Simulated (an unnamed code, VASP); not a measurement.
# BN (Qingsongite): VASP beside the unnamed code, part 2 of 2

One calculation is typed for both programs; each brings its own data sets and cutoff. How far apart do they land?

VASP 6.6.1 and the unnamed code.

So far. Step 2 (VASP: single point, PBE): The run ends at a pressure of 3.30 GPa. Step 3 (unnamed code: single point, PBE): The run ends at a pressure of 3.03 GPa.

## Step 5: VASP: band structure, PBE (continued)

Level of this step: PBE; plane waves and PAW (B, N) (VASP).

Numbers of over 12 decimals in the logs are rounded to 6 here.

From OUTCAR (step 5):

```text
  Total        1.5044201      1.4725101      0.9758140     -0.4715163      0.4121529     -0.0526985
  in kB      204.0867451    199.7578961    132.3770560    -63.9649900     55.9118687     -7.1489827
  external PRESSURE =     178.7405657 kB  Pullay stress =       0.0000000 kB

 POSITION                                       TOTAL-FORCE (eV/Angst)
 -----------------------------------------------------------------------------------
      1.76066      1.77135      3.53196        -0.743894      0.962886      4.845941
      0.86307      0.90942      1.04450         0.743894     -0.962886     -4.845941
 -----------------------------------------------------------------------------------
    total drift:                                0.000023     -0.000006     -0.000097

  FREE ENERGIE OF THE ION-ELECTRON SYSTEM (eV)
  ---------------------------------------------------
  free  energy   TOTEN  =       -16.8558659496 eV

  energy  without entropy=      -16.8558659495  energy(sigma->0) =      -16.85586595

[... 1 part as in an earlier step ...]

[... 2 further parts left out ...]
[key lines of the parts left out:]
E-fermi :   9.5662
```

The run ends at a pressure of 17.87 GPa, with forces up to 5.0 eV/Å.

## Step 6: unnamed code: band structure, PBE

The same cell, functional, mesh and smearing now go to the unnamed code, which takes its cutoff from its data sets.

The cell comes out of the VASP series on this material, whose earlier steps may have relaxed, scaled or displaced it; both programs get it as it stands.

File input.yaml:

```yaml
crystal:
  lattice:
    - [0.0, 1.8075, 1.8075]
    - [1.8075, 0.0, 1.8075]
    - [1.8075, 1.8075, 0.0]
  atoms:
    - { symbol: B, position: [-0.020013, -0.02593, 1.4e-05] }
    - { symbol: "N", position: [0.301756, 0.276113, 0.201382] }
hamiltonian:
  xc: pbe
  pseudopotentials: { kind: paw }
kpoints:
  mp_grid: { grid: [11, 11, 11] }
  band_path:
    path:
      - [0.0, 0.0, 0.0]
      - [0.16667, 0.0, 0.16667]
      - [0.33333, 0.0, 0.33333]
      - [0.5, 0.0, 0.5]
      - [0.5, 0.08333, 0.58333]
      - [0.5, 0.18333, 0.68333]
      - [0.5, 0.25, 0.75]
      - [0.45, 0.3, 0.75]
      - [0.40833, 0.34167, 0.75]
      - [0.35, 0.35, 0.7]
      - [0.225, 0.225, 0.45]
      - [0.075, 0.075, 0.15]
      - [0.03333, 0.03333, 0.03333]
      - [0.23333, 0.23333, 0.23333]
      - [0.4, 0.4, 0.4]
      - [0.51667, 0.46667, 0.51667]
      - [0.55833, 0.38333, 0.55833]
      - [0.60833, 0.28333, 0.60833]
      - [0.60833, 0.25, 0.64167]
      - [0.55833, 0.25, 0.69167]
      - [0.51667, 0.25, 0.73333]
      - [0.5, 0.3, 0.7]
      - [0.5, 0.38333, 0.61667]
      - [0.5, 0.48333, 0.51667]
      - [0.475, 0.475, 0.55]
      - [0.425, 0.425, 0.65]
      - [0.38333, 0.38333, 0.73333]
      - [0.59167, 0.18333, 0.59167]
      - [0.55, 0.1, 0.55]
      - [0.5, 0.0, 0.5]
    npoints: 1
scf:
  occupations: { method: fermi_dirac, width: 0.05 }
  n_extra_bands: 7
output:
  forces: true
  stress: true
  eigenvalues: true
```

On the command line:

```console
> dft run input.yaml --threads 2 --pin off --max-ram 4608MiB --backend cpu --events-out ev --progress --plain --runs-dir out
```

The program printed:

```text
[...]
Crystal: 2 atoms, lattice volume = 11.810 Å³
Basis set: ecut = 420 eV, 259 PW (Γ), exchange–correlation on 36×36×36 points (8 copies of the dense FFT grid, shifted against one another)
Bands: 11, of which v1, the nominal top of the filled ones, is band 4 counted from 1 (3 counted from 0)
Symmetry: 1 space group operations
[...]
k-points: 666 of 1331 (time reversal used)
[...]
--- Band table (eV; the first three rows and the last of 666) ---
  k-point 0: bands = [-9.0887, 8.7956, 11.5502, 12.4586, 19.3227, 19.4277, 21.5485, 22.4451, ... 3 higher]
  k-point 1: bands = [-8.8868, 8.6443, 10.5554, 12.1388, 19.0513, 20.3297, 21.9473, 22.7919, ... 3 higher]
  k-point 2: bands = [-8.2907, 7.9861, 8.4033, 11.7152, 18.9819, 21.1728, 23.0624, 23.6226, ... 3 higher]
  k-point 665: bands = [-4.9186, 0.3051, 8.3099, 9.8131, 20.0438, 21.1521, 25.5150, 27.1903, ... 3 higher]
[key lines of the parts left out:]
SCF converged after 6 iterations
Free energy (F): -541.685421 eV
Fermi energy:    13.778186 eV
P = ⅓ Tr σ = 17.7059 GPa (177.059 kbar)
```

Run time: 9.6 s. Hardware: 2 threads of Arm Neoverse N1, shared host; peak memory 0.38 GiB; 18 s of CPU time.

## Step 7: Side by side

The two programs side by side:

```
                     quantity  unnamed  VASP  difference
               pressure (GPa)   17.71  17.87       -0.17
gap over the path points (eV)   2.600  2.584      +0.016
```

Forces (eV/Å; atoms numbered as in POSCAR):

```
atom        unnamed x, y, z           VASP x, y, z
  B1   -0.739, 0.957, 4.817   -0.744, 0.963, 4.846
  N2  0.739, -0.957, -4.817  0.744, -0.963, -4.846
```

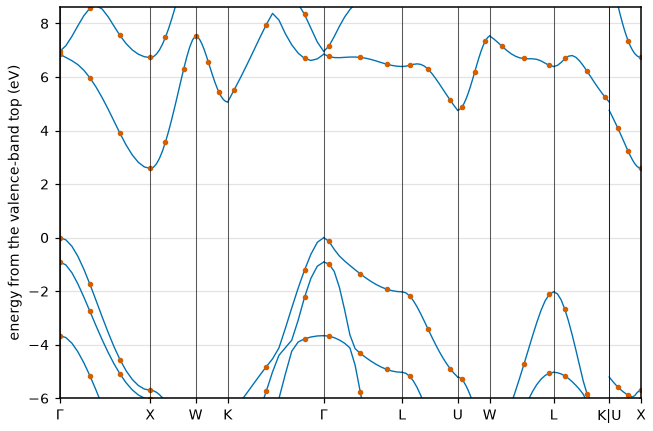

Bands from VASP (lines) and levels from the unnamed code (dots). Dots without a line are higher empty bands that the VASP plot leaves out.

Levels at points of the path, from each program's valence-band top (eV; 3 filled, then empty):

```
k (reciprocal lattice)                             unnamed                                VASP
     0.000 0.000 0.000     -3.66 -0.91 0.00 6.86 6.97 9.09     -3.66 -0.91 0.00 6.85 6.96 9.11
     0.167 0.000 0.167   -5.17 -2.76 -1.75 5.98 8.58 10.54   -5.17 -2.76 -1.75 5.97 8.57 10.55
     0.333 0.000 0.333   -8.11 -5.10 -4.57 3.90 7.56 14.73   -8.11 -5.10 -4.57 3.88 7.54 14.73
     0.500 0.000 0.500  -10.43 -6.03 -5.70 2.60 6.75 17.55  -10.43 -6.03 -5.70 2.58 6.73 17.55
     0.500 0.083 0.583  -10.27 -6.52 -6.11 3.59 7.50 17.08  -10.27 -6.52 -6.12 3.57 7.49 17.08
     0.500 0.183 0.683   -9.70 -7.75 -6.99 6.29 9.75 14.51   -9.70 -7.75 -6.99 6.28 9.74 14.52
     0.500 0.250 0.750  -9.20 -8.57 -7.16 7.54 11.08 13.29  -9.20 -8.58 -7.17 7.54 11.08 13.30
     0.450 0.300 0.750  -9.05 -8.07 -7.67 6.55 11.94 12.72  -9.06 -8.07 -7.67 6.54 11.94 12.72
     0.408 0.342 0.750  -9.27 -8.17 -6.97 5.42 11.85 13.72  -9.27 -8.18 -6.96 5.42 11.84 13.73
     0.350 0.350 0.700  -9.11 -8.50 -6.43 5.52 12.51 13.59  -9.12 -8.51 -6.43 5.51 12.51 13.60
```

The forces differ by 17 meV/Å r.m.s., which is 0.6 % of the r.m.s. force of 2.88 eV/Å (both taken over all components). Among the levels compared (up to four filled and three empty ones at each point), filled levels agree within 7 meV and empty ones within 20 meV. The unnamed code's pressure holds a Pulay correction of 1.03 GPa; VASP's holds none.

## Step 8: Summary of results

```json
{
  "difference in gap on the k mesh (single point, PBE)": "0.012 eV",
  "difference in gap over the path points (band structure, PBE)": "0.016 eV"
}
```

What this shows: The difference in gap over the path points is 0.016 eV (band structure, PBE), within the 0.08 eV picked in this series as the mark of a large difference. 1 further run on this material is not shown. Differences of this kind measure data sets and numerical settings, not the functional's error against experiment.

[Lines on the potential files, build, host, timing and source positions are cut from VASP's logs without a mark.]

[Logs are printed without paths, hosts, clocks, repeated set-up lines and the standing remarks that a program may print on its own settings, such as how far it seeks lower states.]

[Hosts, paths, dates, database ids (printed as entryN), source tags and the programs' standing remarks are cut or masked in the printed files.]
